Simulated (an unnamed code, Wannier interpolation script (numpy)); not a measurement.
# NiPt: Hall response under strain, part 2 of 2

Aim: follow the Hall conductivities of NiPt as the cell is strained.

unnamed code; PBE, plane waves, spinors with spin–orbit coupling; Wannier interpolation.

So far. Step 4 (Berry-phase sums): On the meshes from coarse to fine the spin Hall component z:xy at 300 K reads 1737, 1740 and 1713 (hbar/e) S/cm. The last step changes it by about 2 %, so at the Fermi energy the sum has settled for this model. Step 5 (SCF on spinors, the unnamed code): The run ends ferromagnetic, in the typed pattern.

## Step 7: Berry-phase sums

Level of this step: Wannier interpolation of PBE plane-wave DFT on spinors with spin-orbit coupling, norm-conserving fully relativistic potentials; rigid bands, intrinsic parts; majority spin along the axis (Wannier interpolation script (numpy)).

The script again builds its own model from the overlaps and sums it.

File berry.in:

```
seed = w
model = projections
fermi_energy = 21.18696
temperature = 300
threads = 2
electrons = 20
moments = -0.000 0.000 0.702  -0.000 0.000 0.298
meshes = 20 20 16  40 40 32  55 55 44
reduce_mesh = true
outer_window = 11.32 65.85
frozen_window = 11.32 24.19
subspace_iterations = 15
spread_steps = 150
start = atomic
broadening = 0.2
plane = -0.5 -0.5 -0.0  1 0 0  0 1 0
plane_points = 61
node_window = 0.2
node_mesh = 14
tight_binding_limit = true
bands_file = bands.tsv
path = 0 0 0  0 0.5 0  0.5 0.5 0  0 0 0  0 0 0.5  0 0.5 0.5
check_window = 1.5
```

The run is started by

```console
> python berry.py berry.in
```

Numbers of over 12 decimals in the logs are rounded to 6 here.

Output:

```text
Wannier interpolation of Berry-phase quantities

 bands 87, functions 36, k-points 100 (5 5 4), neighbours 6
 states in the outer window: 64 to 70; frozen: 20 to 24
 subspace: Omega_I = 23.5834 A^2 after 15 iterations; least singular value of the projections 6.58e-02; spread descent 58 steps; share on the trial orbitals 0.9893
 total spread 38.1761 A^2
   n      centre (A)                     spread (A^2)
   1    1.3688    1.3686    1.7534     1.3069
   2    1.3686    1.3689    1.7533     1.3098
   3    1.3687    1.3687    1.7534     1.5839
   4    1.3687    1.3687    1.7534     1.5949
   5    1.3687    1.3687    1.7534     1.5216
   6    1.3689    1.3687    1.7534     1.5309
[...]
sums are averaged over 16 operations of the point group (8 with time reversal)
 Fermi level of the model for 20 electrons at 300 K: 21.1854 eV (-2 meV from the typed one)

 bands on the path within 1.5 eV of the Fermi level: miss against the run's own, r.m.s. 18.3 meV, largest 144 meV (1419 levels)
 model ready after 19 s

 anomalous Hall conductivity at the Fermi level (S/cm)
   mesh            T = 0: yz          zx          xy    |  T: yz          zx          xy       seconds   points summed
   20   20   16          0.0         0.0      1145.1  |         0.0         0.0      1121.7       9.5      6400
   40   40   32          0.0         0.0      1439.7  |         0.0         0.0      1333.7      11.3      7500
   55   55   44          0.0         0.0      1289.7  |         0.0         0.0      1172.4      18.9     12600
 mesh 20 20 16: spin Hall z:xy x:yz y:zx    1885.1    2163.1    2014.9; orbital     726.0     103.8     591.2; Nernst   0.000   0.000  -0.312
 mesh 40 40 32: spin Hall z:xy x:yz y:zx    1854.6    2193.4    2062.0; orbital     809.1     387.3     714.0; Nernst   0.000   0.000   0.407
 mesh 55 55 44: spin Hall z:xy x:yz y:zx    1807.1    2119.9    2089.5; orbital     765.0     264.9     604.0; Nernst   0.000   0.000  -2.644
 without the off-diagonal position elements, mesh 40 40 32, at T:         0.0         0.0      1335.9
 largest part removed by the averaging on the shifted mesh 20 20 16 (noise of model and mesh): ahc 13, shc 88, ohc 164

 at the Fermi level, T = 300 K: states below 20.000, density of states 2.889 /eV a cell
 anomalous Nernst conductivity yz zx xy (A/(m K)):     0.000     0.000    -2.644
 plasma energies xx yy zz (eV):    5.750    5.750    5.184
 spin moment of the model (muB):    0.000    0.000    0.996
 orbital moment about the atoms (muB):   0.0000   0.0000   0.1140
 spin Hall conductivity ((hbar/e) S/cm); rows current, columns field
   x         0.0        0.0        0.0
             0.0        0.0     2119.9
             0.0    -2089.5        0.0
   y         0.0        0.0    -2119.9
             0.0        0.0        0.0
          2089.5        0.0        0.0
   z         0.0     1807.1        0.0
         -1807.1        0.0        0.0
             0.0        0.0        0.0
 orbital (atom-centred) Hall conductivity ((hbar/e) S/cm); rows current, columns field
   x         0.0        0.0        0.0
             0.0        0.0      264.9
             0.0     -604.0        0.0
   y         0.0        0.0     -264.9
             0.0        0.0        0.0
           604.0        0.0        0.0
   z         0.0      765.0        0.0
          -765.0        0.0        0.0
             0.0        0.0        0.0
[...]
curvature map on 61 x 61 points: largest |Omega| x y z (A^2)        0.0        0.0      105.4

 touching points of neighbouring bands within 0.2 eV: 40 found (9 s; the search isn't exhaustive)
    k (fractional)              lower band  E-EF (eV)  Chern number
  -0.1251   0.3637   0.0000       21       0.065 line or unresolved
   0.3637  -0.1251   0.0000       21       0.065 line or unresolved
  -0.5000  -0.5000   0.0186       14      -0.105 line or unresolved
   0.2108   0.0000   0.4364       21      -0.140 line or unresolved
   0.0000   0.2108   0.4364       21      -0.140 line or unresolved
  -0.3333  -0.3523   0.0000       19      -0.112 line or unresolved
  -0.2108   0.0000   0.4364       21      -0.140 line or unresolved
   0.0000  -0.2108   0.4364       21      -0.140 line or unresolved
   0.0914  -0.3476   0.0000       21      -0.010 line or unresolved
  -0.3476   0.0914   0.0000       21      -0.010 line or unresolved
  -0.4917   0.0063  -0.5000       20      -0.014 line or unresolved
   0.0062  -0.4917   0.5000       20      -0.014 line or unresolved
   0.5000  -0.5000   0.1105       16      -0.107       +1
   0.3878   0.3496   0.0000       20       0.123 line or unresolved
   0.3421   0.3421   0.1023       19      -0.141       +1
  -0.3421   0.3421   0.1023       19      -0.141       +1
   0.3421  -0.3421   0.1023       19      -0.141       +1
  -0.3393   0.4352   0.0000       18       0.040 line or unresolved
   0.4352  -0.3393   0.0000       18       0.040 line or unresolved
   0.5000   0.0000  -0.2700       20       0.118       +1
   0.0000  -0.5000  -0.2700       20       0.118       +1
  -0.0981  -0.3507   0.0000       21       0.004 line or unresolved
  -0.3507  -0.0981   0.0000       21       0.004 line or unresolved
   0.3421   0.3421  -0.1023       19      -0.141       -1
   0.3685   0.3173   0.0000       19      -0.105 line or unresolved
   0.3173   0.3685   0.0000       19      -0.105 line or unresolved
   0.0000   0.0000   0.3002       22      -0.088       -2
  -0.3582  -0.1139   0.0000       21       0.039 line or unresolved
  -0.1139  -0.3582   0.0000       21       0.039 line or unresolved
   0.0224   0.3250   0.0000       21      -0.110 line or unresolved
   0.3250   0.0224   0.0000       21      -0.110 line or unresolved
   0.0000  -0.5000   0.2700       20       0.118       -1
   0.5000   0.0000   0.2700       20       0.118       -1
  -0.0235   0.3252   0.0000       21      -0.110 line or unresolved
   0.3252  -0.0235   0.0000       21      -0.110 line or unresolved
   0.0000  -0.5000   0.4597       19      -0.080       -1
  -0.5000   0.0000   0.4597       19      -0.080       -1
   0.3261   0.0287   0.0000       21      -0.106 line or unresolved
   0.0287   0.3261   0.0000       21      -0.106 line or unresolved
   0.0000   0.0000  -0.2611       21       0.084       +1

 done after 81 s
```

Run time: 82 s. Hardware: 2 threads of Arm Neoverse V1, shared host; peak memory 0.43 GiB.

The model follows the run's bands within 1.5 eV of the Fermi energy to 18 meV r.m.s. and 144 meV at worst, inside the 50 and 400 meV that were set as limits.

On the meshes from coarse to fine the Hall conductivity along the spin axis at 300 K reads 1122, 1334 and 1172 S/cm. The last step changes it by about 14 %, so the sum is not converged.

On the meshes from coarse to fine the spin Hall component z:xy at 300 K reads 1885, 1855 and 1807 (hbar/e) S/cm. The last step changes it by about 3 %, in the same direction as the step before and not much less, so it is still drifting.

## Step 8: The other members

The remaining members follow the same steps, on meshes that follow the cell. Their meshes and the values on the three meshes of the zone sum are listed; a run whose values don't stand shows the reason.

| run | SCF mesh | Wannier mesh | finest sum | net moment (μB) | Hall value where the run is magnetic, else spin Hall, on the three meshes |
| --- | --- | --- | --- | --- | --- |
| volume strain +0.060 | 8×8×6 | 5×5×4 | 55×55×44 | 1.12 | 1868, 1488, 1544 |
| axial strain +0.080 | 8×8×6 | 5×5×4 | 55×55×44 | 1.12 | 952, 1016, 1153 |
| volume strain -0.030 | 8×8×6 | 5×5×4 | 55×55×44 | 0.98 | 942, 1129, 1009 |

## Step 9: Side by side

| run | Hall conductivity along the spin axis (S/cm) | spin Hall conductivity ((hbar/e) S/cm) | miss along the path near the Fermi energy, r.m.s. (eV) | core-minutes |
| --- | --- | --- | --- | --- |
| unstrained | 1168 | 1713 | 0.0191 | 11 |
| axial strain -0.020 | 1172 | 1807 | 0.0183 | 21 |
| volume strain +0.060 | 1544 | 1624 | 0.0188 | 11 |
| axial strain +0.080 | 1153 | 1287 | 0.01000 | 13 |
| volume strain -0.030 | 1009 | 1807 | 0.0187 | 12 |

The runs together. Table of anomalous Hall conductivity by shift of the Fermi energy, zero at the neutral filling:

| shift of the Fermi energy (eV) | unstrained (S/cm) | axial strain -0.020 (S/cm) | volume strain +0.060 (S/cm) | axial strain +0.080 (S/cm) | volume strain -0.030 (S/cm) |
| --- | --- | --- | --- | --- | --- |
| -1.50 | 399 | 1412 | 150 | -653 | -188 |
| -1.25 | -213 | -234 | 19.2 | -408 | -665 |
| -1.00 | -697 | -169 | -378 | -2804 | -435 |
| -0.75 | -3035 | -2687 | -2767 | -973 | -3073 |
| -0.50 | -2141 | -1676 | -2440 | -2054 | -2271 |
| -0.25 | -641 | -606 | -304 | -1093 | -752 |
| 0.00 | 1168 | 1172 | 1544 | 1153 | 1009 |
| 0.25 | 1716 | 1472 | 1818 | 1967 | 1643 |
| 0.50 | 1026 | 846 | 866 | 909 | 986 |
| 0.75 | 324 | 300 | 309 | 383 | 340 |
| 1.00 | 192 | 202 | 203 | 180 | 170 |
| 1.25 | 144 | 154 | 140 | 106 | 132 |
| 1.50 | 147 | 143 | 146 | 57.3 | 136 |

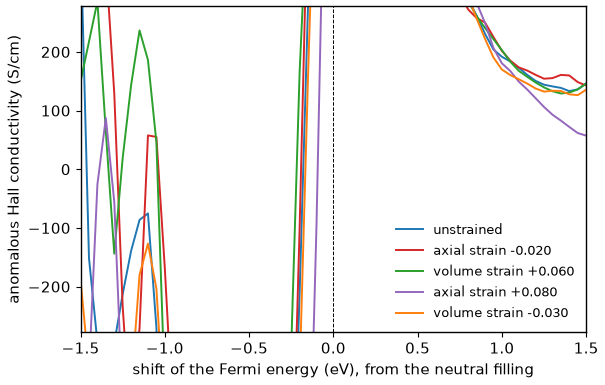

Anomalous Hall conductivity, plotted against shift of the Fermi energy.

## Step 10: Outcome

| Quantity | Value |
| --- | --- |
| Hall conductivity along the spin axis, unstrained | 1168 S/cm |
| Hall conductivity along the spin axis, axial strain -0.020 | 1172 S/cm, in doubt |
| Hall conductivity along the spin axis, volume strain +0.060 | 1544 S/cm |
| Hall conductivity along the spin axis, axial strain +0.080 | 1153 S/cm, in doubt |
| Hall conductivity along the spin axis, volume strain -0.030 | 1009 S/cm, in doubt |

What this shows: The Hall conductivity along the spin axis spans 1009 to 1544, but some of these values are in doubt, so no trend is shown. Atoms moved with the cell and were not relaxed. In doubt for axial strain -0.020: the Hall value (not converged in the mesh). In doubt for axial strain +0.080: the Hall value (not converged in the mesh). In doubt for volume strain -0.030: the Hall value (not converged in the mesh). The net moments of the self-consistent runs, an atom, are 0.52 μB (unstrained), 0.51 μB (axial strain -0.020), 0.56 μB (volume strain +0.060), 0.56 μB (axial strain +0.080) and 0.49 μB (volume strain -0.030). The last mesh step of the sums reaches 161 S/cm, and differences under that aren't resolved. The key l_leaves_out is set in some of the runs alone, so the orbital Hall values in their logs rest on different operators. Some of the Wannier steps also ran the program's own minimisation, which adds to their cost and isn't used in the sums. Axial strain changes the main axis by the stated share at fixed volume. Only the intrinsic part is computed; wherever there are carriers, scattering adds side-jump and skew parts of either sign. The typed magnetic state was kept; it was not shown to be the lowest, and a real sample may order otherwise. The cell comes from a database of computed structures and need not be a phase that has been made.

[Logs and program files are shortened in this print: banners, set-up blocks, solver, clock and traceback lines can be left out without a mark of their own.]

[Logs are printed without paths, hosts, clocks, repeated set-up lines and the standing remarks that a program may print on its own settings, such as how far it seeks lower states.]

[Hosts, paths, dates, database ids (printed as entryN), source tags and the programs' standing remarks are cut or masked in the printed files.]

[Where a cell is said to come from a database of computed structures, the database is the Materials Project.]

[Lattice constants of own cells that a recipe calls measured were typed without a cited source.]
